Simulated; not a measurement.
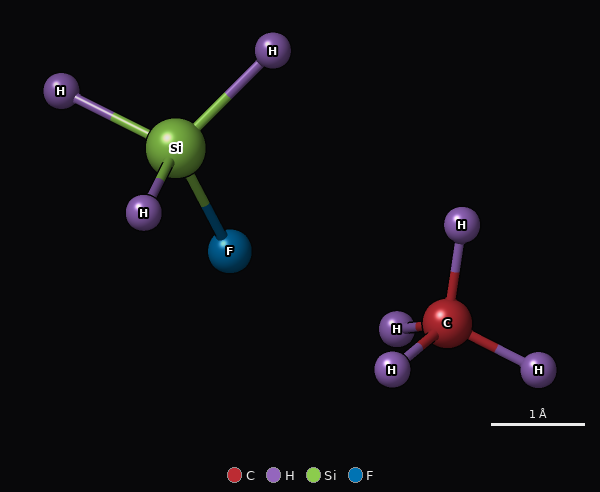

*The starting structure (ball-and-stick view, seen at a tilt).*

Bond lengths as drawn: C–H 1.11 Å, F–Si 1.64 Å and H–Si 1.50 Å.

# Geometry relaxation of CH7FSi

- system: CH7FSi, SMILES C.[SiH3]F
- method: RKS PBE0-D4/def2-TZVP

Figures and captions count atoms from 1; the log counts them from 0 in places.

The input:
```yaml
crystal:
  periodic: [false, false, false]
  atoms:
    - {symbol: C, position_ang: [0.065036, -0.023755, -1.850794]}
    - {symbol: H, position_ang: [-0.541733, 0.859272, -1.573172]}
    - {symbol: H, position_ang: [-0.252537, -0.384352, -2.847293]}
    - {symbol: H, position_ang: [-0.079911, -0.825166, -1.102739]}
    - {symbol: H, position_ang: [1.133383, 0.262042, -1.886397]}
    - {symbol: Si, position_ang: [-0.059069, 0.063463, 1.862720]}
    - {symbol: F, position_ang: [-0.273636, -1.444580, 1.242954]}
    - {symbol: H, position_ang: [-1.205856, 0.931654, 1.435083]}
    - {symbol: H, position_ang: [1.243257, 0.613242, 1.359943]}
    - {symbol: H, position_ang: [-0.028833, -0.051720, 3.359495]}
basis:
  gaussian: {orbitals: def2-TZVP}
hamiltonian: {xc: pbe0, dispersion: d4}
relax: {f_tol: 0.005, max_steps: 200}
```

Run as:
```bash
dft run in.yaml --threads 4 --pin off --events-out ev --progress --plain --max-ram 9574MiB
```

What the program printed:
```
Functional definition: PBE0
  name "PBE0"
  cite "Adamo & Barone, J. Chem. Phys. 110, 6158 (1999) doi:10.1063/1.478522"
  cite "Perdew, Burke & Ernzerhof, Phys. Rev. Lett. 77, 3865 (1996) doi:10.1103/PhysRevLett.77.3865"
  parent pbe
  parameter a = 0.25
  parameter kappa = 0.804
  parameter beta = 0.06672455060314922
  exchange = (1 - a)*pbe_x(kappa = kappa, mu = beta*pi^2/3) + a*exact_x
  correlation = pbe_c(beta = beta)
912 factors; their error is unknown
mean field evaluation 1: about -11735.9834 eV, gradient 5.3e1 eV
mean field evaluation 2: about -11733.5977 eV, gradient 6.4e1 eV
mean field evaluation 4: about -11741.4052 eV, gradient 2.2e0 eV
mean field evaluation 8: about -11741.4143 eV, gradient 4.0e-2 eV
mean field evaluation 16: about -11741.4526 eV, gradient 5.1e-5 eV
mean field -11741.45255934 eV, -431.4904229133 hartree, gradient 5.1e-5 eV, S^2 0.000000; 0 other end points of the search recorded, 0 dependent functions left out
the calculation of the forces begins
reference -11741.45259212 eV, -431.4904241179 hartree; 18, 18 occupied and 123, 123 virtual orbitals, 912 factors
relax step   1: F+E_penalty+E_count = -11741.54862649 eV  Δ(F+E_penalty+E_count) = +0.000e0 eV  max|allowed force component| = 1.193e0 eV/Å  Δτ_max = 0.0000 Å  (25 SCF iters, accepted)
these checks for a lower state are left out or cut short: starts, cluster_reference, orbital_swaps, neighbouring_geometries, increment
912 factors; their error is unknown
mean field -11741.50790380 eV, -431.4924567848 hartree, gradient 2.4e-5 eV, S^2 0.000000; 0 other end points of the search recorded, 0 dependent functions left out
[... from here on the field's lines of each further geometry are left out, up to the last ...]
relax step   2: F+E_penalty+E_count = -11741.59915349 eV  Δ(F+E_penalty+E_count) = -5.053e-2 eV  max|allowed force component| = 7.380e-1 eV/Å  Δτ_max = 0.1852 Å  (26 SCF iters, accepted)
relax step   3: F+E_penalty+E_count = -11741.61270057 eV  Δ(F+E_penalty+E_count) = -1.355e-2 eV  max|allowed force component| = 2.272e-1 eV/Å  Δτ_max = 0.0260 Å  (28 SCF iters, accepted)
relax step   4: F+E_penalty+E_count = -11741.61445699 eV  Δ(F+E_penalty+E_count) = -1.756e-3 eV  max|allowed force component| = 4.246e-2 eV/Å  Δτ_max = 0.0332 Å  (28 SCF iters, accepted)
relax step   5: F+E_penalty+E_count = -11741.61484231 eV  Δ(F+E_penalty+E_count) = -3.853e-4 eV  max|allowed force component| = 2.880e-2 eV/Å  Δτ_max = 0.0324 Å  (27 SCF iters, accepted)
relax step   6: F+E_penalty+E_count = -11741.61520931 eV  Δ(F+E_penalty+E_count) = -3.670e-4 eV  max|allowed force component| = 3.873e-2 eV/Å  Δτ_max = 0.0420 Å  (27 SCF iters, accepted)
relax step   7: F+E_penalty+E_count = -11741.61539554 eV  Δ(F+E_penalty+E_count) = -1.862e-4 eV  max|allowed force component| = 7.687e-2 eV/Å  Δτ_max = 0.0675 Å  (28 SCF iters, accepted)
relax step   8: F+E_penalty+E_count = -11741.61562337 eV  Δ(F+E_penalty+E_count) = -2.278e-4 eV  max|allowed force component| = 2.038e-2 eV/Å  Δτ_max = 0.0128 Å  (29 SCF iters, accepted)
relax step   9: F+E_penalty+E_count = -11741.61569426 eV  Δ(F+E_penalty+E_count) = -7.089e-5 eV  max|allowed force component| = 4.028e-3 eV/Å  Δτ_max = 0.0158 Å  (28 SCF iters, accepted)
relax step  10: F+E_penalty+E_count = -11741.61573099 eV  Δ(F+E_penalty+E_count) = -3.673e-5 eV  max|allowed force component| = 3.237e-3 eV/Å  Δτ_max = 0.0224 Å  (28 SCF iters, accepted)
relax step  11: F+E_penalty+E_count = -11741.61575697 eV  Δ(F+E_penalty+E_count) = -2.598e-5 eV  max|allowed force component| = 7.450e-3 eV/Å  Δτ_max = 0.0262 Å  (27 SCF iters, accepted)
relax step  12: F+E_penalty+E_count = -11741.61577796 eV  Δ(F+E_penalty+E_count) = -2.099e-5 eV  max|allowed force component| = 1.468e-2 eV/Å  Δτ_max = 0.0192 Å  (28 SCF iters, accepted)
relax step  13: F+E_penalty+E_count = -11741.61580194 eV  Δ(F+E_penalty+E_count) = -2.398e-5 eV  max|allowed force component| = 1.551e-2 eV/Å  Δτ_max = 0.0152 Å  (28 SCF iters, accepted)
relax step  14: F+E_penalty+E_count = -11741.61583408 eV  Δ(F+E_penalty+E_count) = -3.214e-5 eV  max|allowed force component| = 8.937e-3 eV/Å  Δτ_max = 0.0224 Å  (28 SCF iters, accepted)
relax step  15: F+E_penalty+E_count = -11741.61584784 eV  Δ(F+E_penalty+E_count) = -1.377e-5 eV  max|allowed force component| = 1.019e-2 eV/Å  Δτ_max = 0.0235 Å  (28 SCF iters, accepted)
relax step  16: F+E_penalty+E_count = -11741.61585363 eV  Δ(F+E_penalty+E_count) = -5.788e-6 eV  max|allowed force component| = 1.203e-2 eV/Å  Δτ_max = 0.0097 Å  (28 SCF iters, accepted)
relax step  17: F+E_penalty+E_count = -11741.61586122 eV  Δ(F+E_penalty+E_count) = -7.587e-6 eV  max|allowed force component| = 1.165e-2 eV/Å  Δτ_max = 0.0077 Å  (29 SCF iters, accepted)
relax step  18: F+E_penalty+E_count = -11741.61587186 eV  Δ(F+E_penalty+E_count) = -1.065e-5 eV  max|allowed force component| = 6.425e-3 eV/Å  Δτ_max = 0.0119 Å  (27 SCF iters, accepted)
relax step  19: F+E_penalty+E_count = -11741.61587736 eV  Δ(F+E_penalty+E_count) = -5.494e-6 eV  max|allowed force component| = 2.200e-3 eV/Å  Δτ_max = 0.0110 Å  (28 SCF iters, accepted)
the calculation of the forces begins
reference -11741.52215032 eV, -431.4929803348 hartree; 18, 18 occupied and 123, 123 virtual orbitals, 912 factors
relax step  20: F+E_penalty+E_count = -11741.61588151 eV  Δ(F+E_penalty+E_count) = -4.152e-6 eV  max|allowed force component| = 1.958e-3 eV/Å  Δτ_max = 0.0145 Å  (28 SCF iters, accepted)
912 factors; their error is unknown
mean field evaluation 160: about -11741.5220 eV, gradient 2.5e-1 eV
```

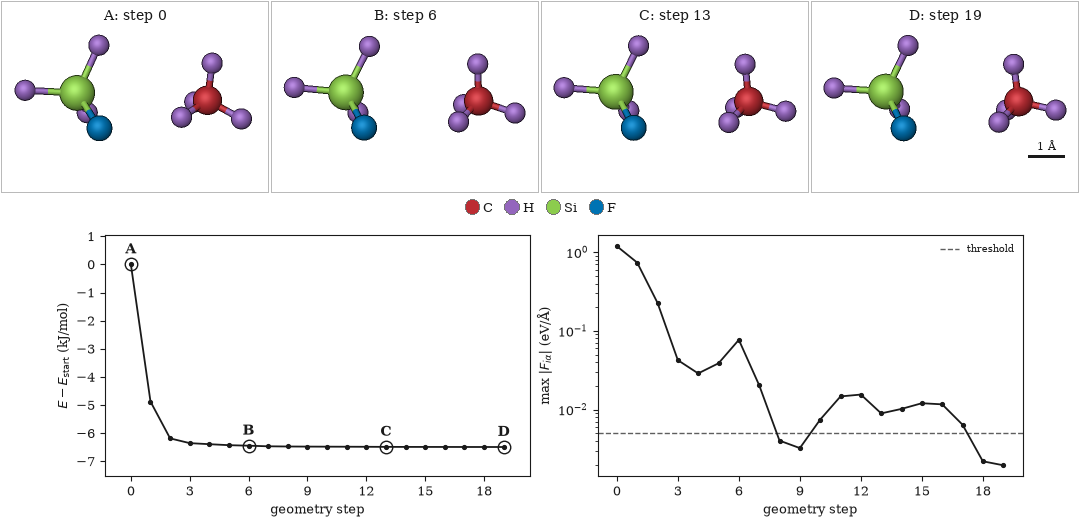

*Frames of the relaxation (ball-and-stick view, seen at a tilt) above the curves, on which the letters mark them (the first geometry is step 0 here and step 1 in the log).*

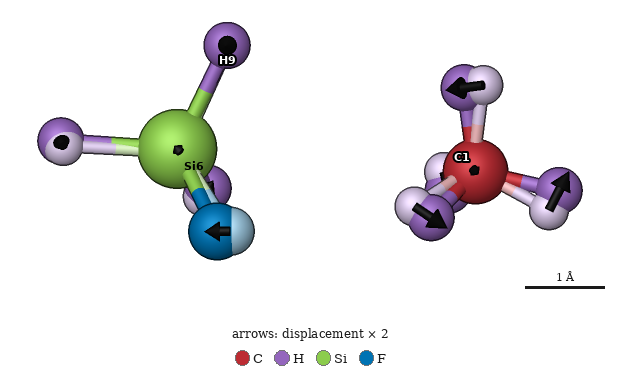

*Start (faint) and end (solid) with the displacements as black arrows, magnified 2 times (ball-and-stick view, seen at a tilt). The two geometries are laid on each other by the best rigid fit.*

The largest moves after the best rigid fit, 0.28 Å, are those of H3 and H5. Largest moves by element: H 0.28 Å, F 0.17 Å, Si 0.06 Å, C 0.06 Å. Distances before and after: Si6–F7 1.644 → 1.601 Å, Si6–H10 1.502 → 1.482 Å, C1–H2 1.107 → 1.090 Å. The energy falls by 6.49 kJ/mol in 19 geometry steps. Largest force component: 1.2 eV/Å at the start, 0.002 eV/Å at the end. (Atoms are counted from 1 in the order of the input.)

```
mean field -11741.52211744 eV, -431.4929791262 hartree, gradient 2.5e-5 eV, S^2 0.000000; 1 other end points of the search recorded, 0 dependent functions left out
the calculation of the forces begins
reference -11741.52215032 eV, -431.4929803348 hartree; 18, 18 occupied and 123, 123 virtual orbitals, 912 factors
Total energy: -11741.61591439 eV, -431.4964261009 hartree
Atom 0 at     0.021816    -0.021594    -1.892982 Å, force     0.000496     0.000124     0.000744 eV/Å
Atom 1 at    -0.730734     0.725811    -1.641453 Å, force     0.001037    -0.001059    -0.000805 eV/Å
Atom 2 at    -0.034800    -0.245864    -2.957784 Å, force     0.000335     0.001154     0.000250 eV/Å
Atom 3 at    -0.160327    -0.931012    -1.320865 Å, force     0.000016     0.000476     0.000561 eV/Å
Atom 4 at     1.013182     0.365841    -1.657965 Å, force    -0.001958    -0.000707    -0.000837 eV/Å
Atom 5 at    -0.014561     0.060148     1.904897 Å, force    -0.000119    -0.000037    -0.000479 eV/Å
Atom 6 at    -0.291600    -1.436024     1.407487 Å, force     0.000378     0.001326     0.000355 eV/Å
Atom 7 at    -1.088297     0.935147     1.379457 Å, force     0.001090    -0.000798     0.000567 eV/Å
Atom 8 at     1.307826     0.487567     1.391933 Å, force    -0.001350    -0.000520     0.000626 eV/Å
Atom 9 at    -0.022403     0.060080     3.387073 Å, force     0.000077     0.000042    -0.000981 eV/Å
Dipole moment:     0.044351     0.237574     0.072094 e Å
```

Trajectory as extended XYZ (Å, eV, eV/Å), 10 of the 20 frames kept, from step=1 to step=20:
```
10
Properties=species:S:1:pos:R:3:forces:R:3 step=1 energy=-11741.54863
C     0.0650   -0.0238   -1.8508    0.0088   0.0278  -0.0092
H    -0.5417    0.8593   -1.5732    0.2916  -0.4242  -0.1410
H    -0.2525   -0.3844   -2.8473    0.1572   0.1729   0.4977
H    -0.0799   -0.8252   -1.1027    0.0691   0.3744  -0.4195
H     1.1334    0.2620   -1.8864   -0.5240  -0.1421   0.0141
Si   -0.0591    0.0635    1.8627   -0.1018  -0.7553  -0.2364
F    -0.2736   -1.4446    1.2430    0.1651   1.1929   0.5219
H    -1.2059    0.9317    1.4351    0.2634  -0.2520   0.0578
H     1.2433    0.6132    1.3599   -0.3156  -0.1741   0.0774
H    -0.0288   -0.0517    3.3595   -0.0138  -0.0201  -0.3628
10
Properties=species:S:1:pos:R:3:forces:R:3 step=3 energy=-11741.61270
C     0.0651   -0.0298   -1.9448   -0.0741  -0.0875  -0.0004
H    -0.5421    0.8192   -1.6289   -0.0068  -0.0189  -0.0046
H    -0.2213   -0.3224   -2.9570    0.0147   0.0274   0.0669
H    -0.0947   -0.8712   -1.2662    0.0178   0.0821  -0.0602
H     1.1156    0.2549   -1.9348    0.0477  -0.0016   0.0052
Si   -0.0577    0.0752    1.9635   -0.0339  -0.2272  -0.1127
F    -0.2698   -1.4034    1.3769    0.0131   0.0853   0.0345
H    -1.1900    0.9116    1.5139   -0.0462   0.0602   0.0006
H     1.2216    0.5969    1.4398    0.0607   0.0450  -0.0033
H    -0.0267   -0.0309    3.4373    0.0069   0.0353   0.0741
10
Properties=species:S:1:pos:R:3:forces:R:3 step=5 energy=-11741.61484
C     0.0604   -0.0343   -1.9192   -0.0041  -0.0116  -0.0067
H    -0.5584    0.7971   -1.5808    0.0017  -0.0018  -0.0009
H    -0.2001   -0.2802   -2.9488    0.0056   0.0071   0.0156
H    -0.1132   -0.9031   -1.2843    0.0034   0.0109  -0.0087
H     1.1114    0.2504   -1.8696   -0.0069  -0.0016   0.0020
Si   -0.0543    0.0719    1.9330    0.0040   0.0288   0.0142
F    -0.2671   -1.4077    1.3617   -0.0026  -0.0189  -0.0040
H    -1.1867    0.9160    1.4849    0.0014  -0.0069  -0.0021
H     1.2280    0.5988    1.4102   -0.0027  -0.0071  -0.0018
H    -0.0198   -0.0087    3.4129    0.0003   0.0012  -0.0076
10
Properties=species:S:1:pos:R:3:forces:R:3 step=7 energy=-11741.61540
C     0.0513   -0.0278   -1.8879    0.0536   0.0117  -0.0280
H    -0.5939    0.7811   -1.5441    0.0034   0.0002  -0.0074
H    -0.1461   -0.2220   -2.9434    0.0100   0.0077   0.0539
H    -0.1515   -0.9282   -1.3080    0.0092   0.0056  -0.0126
H     1.0969    0.2616   -1.7617   -0.0769  -0.0248  -0.0081
Si   -0.0455    0.0644    1.8994    0.0048   0.0200   0.0185
F    -0.2681   -1.4396    1.3967    0.0033   0.0240   0.0105
H    -1.1771    0.8937    1.4203    0.0101  -0.0194   0.0041
H     1.2360    0.5628    1.3454   -0.0159  -0.0170   0.0075
H    -0.0019    0.0540    3.3830   -0.0015  -0.0082  -0.0383
10
Properties=species:S:1:pos:R:3:forces:R:3 step=9 energy=-11741.61569
C     0.0498   -0.0270   -1.8940    0.0001   0.0024  -0.0004
H    -0.6008    0.7797   -1.5559   -0.0005  -0.0016  -0.0025
H    -0.1381   -0.2222   -2.9494    0.0002   0.0012   0.0030
H    -0.1537   -0.9285   -1.3165    0.0022   0.0011  -0.0005
H     1.0913    0.2652   -1.7599   -0.0027  -0.0028   0.0010
Si   -0.0436    0.0655    1.9058    0.0000   0.0033   0.0040
F    -0.2682   -1.4386    1.4060    0.0000  -0.0013  -0.0008
H    -1.1737    0.8931    1.4232    0.0018  -0.0012  -0.0004
H     1.2396    0.5574    1.3529   -0.0014  -0.0014   0.0006
H    -0.0025    0.0554    3.3876    0.0002   0.0002  -0.0040
10
Properties=species:S:1:pos:R:3:forces:R:3 step=12 energy=-11741.61578
C     0.0389   -0.0234   -1.8892    0.0014   0.0064  -0.0076
H    -0.6464    0.7681   -1.5841    0.0097  -0.0086  -0.0043
H    -0.0930   -0.2234   -2.9526    0.0029   0.0037   0.0147
H    -0.1717   -0.9292   -1.3212   -0.0008  -0.0007   0.0003
H     1.0661    0.2920   -1.7049   -0.0137  -0.0011  -0.0038
Si   -0.0325    0.0623    1.9010    0.0002  -0.0023  -0.0046
F    -0.2703   -1.4438    1.4136   -0.0003  -0.0003   0.0000
H    -1.1486    0.8979    1.4003   -0.0002   0.0016   0.0005
H     1.2611    0.5333    1.3544    0.0016   0.0014   0.0001
H    -0.0035    0.0664    3.3826   -0.0009   0.0000   0.0045
10
Properties=species:S:1:pos:R:3:forces:R:3 step=14 energy=-11741.61583
C     0.0329   -0.0238   -1.8935    0.0018   0.0042  -0.0022
H    -0.6722    0.7578   -1.6094    0.0055  -0.0055  -0.0032
H    -0.0753   -0.2373   -2.9568    0.0010   0.0031   0.0078
H    -0.1715   -0.9275   -1.3197    0.0004   0.0003   0.0001
H     1.0504    0.3129   -1.6942   -0.0089  -0.0020  -0.0023
Si   -0.0264    0.0625    1.9054    0.0017  -0.0013  -0.0003
F    -0.2737   -1.4385    1.4065    0.0002   0.0035   0.0009
H    -1.1298    0.9121    1.3996    0.0023  -0.0016   0.0013
H     1.2769    0.5249    1.3742   -0.0027  -0.0010   0.0003
H    -0.0113    0.0570    3.3876   -0.0013   0.0004  -0.0024
10
Properties=species:S:1:pos:R:3:forces:R:3 step=16 energy=-11741.61585
C     0.0277   -0.0234   -1.8947    0.0020   0.0102  -0.0019
H    -0.6973    0.7461   -1.6273    0.0089  -0.0103  -0.0034
H    -0.0584   -0.2453   -2.9583    0.0012   0.0028   0.0087
H    -0.1686   -0.9275   -1.3187   -0.0001   0.0015  -0.0002
H     1.0350    0.3347   -1.6807   -0.0120  -0.0041  -0.0030
Si   -0.0210    0.0620    1.9068    0.0017  -0.0025  -0.0013
F    -0.2792   -1.4358    1.4036    0.0003   0.0042   0.0013
H    -1.1115    0.9234    1.3935    0.0011  -0.0017   0.0016
H     1.2910    0.5121    1.3865   -0.0016  -0.0011   0.0000
H    -0.0175    0.0539    3.3890   -0.0015   0.0009  -0.0018
10
Properties=species:S:1:pos:R:3:forces:R:3 step=18 energy=-11741.61587
C     0.0256   -0.0222   -1.8928    0.0005   0.0064  -0.0017
H    -0.7112    0.7372   -1.6299    0.0050  -0.0059  -0.0017
H    -0.0485   -0.2425   -2.9575    0.0006   0.0011   0.0049
H    -0.1642   -0.9300   -1.3205    0.0002   0.0010  -0.0001
H     1.0263    0.3482   -1.6696   -0.0063  -0.0026  -0.0014
Si   -0.0185    0.0606    1.9048   -0.0008   0.0000  -0.0024
F    -0.2856   -1.4377    1.4083    0.0004   0.0015   0.0008
H    -1.1023    0.9266    1.3852    0.0004  -0.0006   0.0007
H     1.2973    0.4995    1.3848   -0.0003  -0.0006   0.0012
H    -0.0187    0.0602    3.3870    0.0004  -0.0002  -0.0003
10
Properties=species:S:1:pos:R:3:forces:R:3 step=20 energy=-11741.61588
C     0.0218   -0.0216   -1.8930    0.0005   0.0001   0.0007
H    -0.7307    0.7258   -1.6415    0.0010  -0.0011  -0.0008
H    -0.0348   -0.2459   -2.9578    0.0003   0.0012   0.0003
H    -0.1603   -0.9310   -1.3209    0.0000   0.0005   0.0006
H     1.0132    0.3658   -1.6580   -0.0020  -0.0007  -0.0008
Si   -0.0146    0.0601    1.9049   -0.0001   0.0000  -0.0005
F    -0.2916   -1.4360    1.4075    0.0004   0.0013   0.0004
H    -1.0883    0.9351    1.3795    0.0011  -0.0008   0.0006
H     1.3078    0.4876    1.3919   -0.0014  -0.0005   0.0006
H    -0.0224    0.0601    3.3871    0.0001   0.0000  -0.0010
```

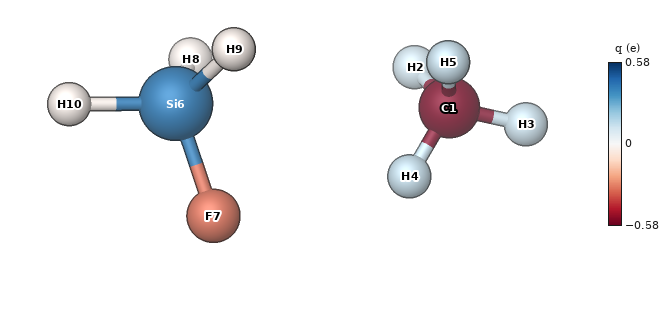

*Mulliken charges, as the colour of each atom (ball-and-stick view, seen at a tilt; atoms are numbered from 1 in the order of the input; Mulliken charges depend strongly on the basis).*

By element: C −0.55, H −0.03 to +0.15, Si +0.40 and F −0.32 e.

Summary:

| quantity | value |
| --- | --- |
| outcome | converged |
| total energy | −11741.6159 eV |
| mean-field energy | −11741.5222 eV |
| dispersion energy | −0.0938 eV |
| SCF solution under orbital rotations | stable |
| largest force (length of the vector) at the end | 0.002 eV/Å |
| dipole moment | 1.21 D |
| hardware | 4 threads of AMD EPYC, 15 GiB of memory available, shared host |
| wall time | 12 s (CPU time 39 s) |
| peak memory | 0.26 GiB |
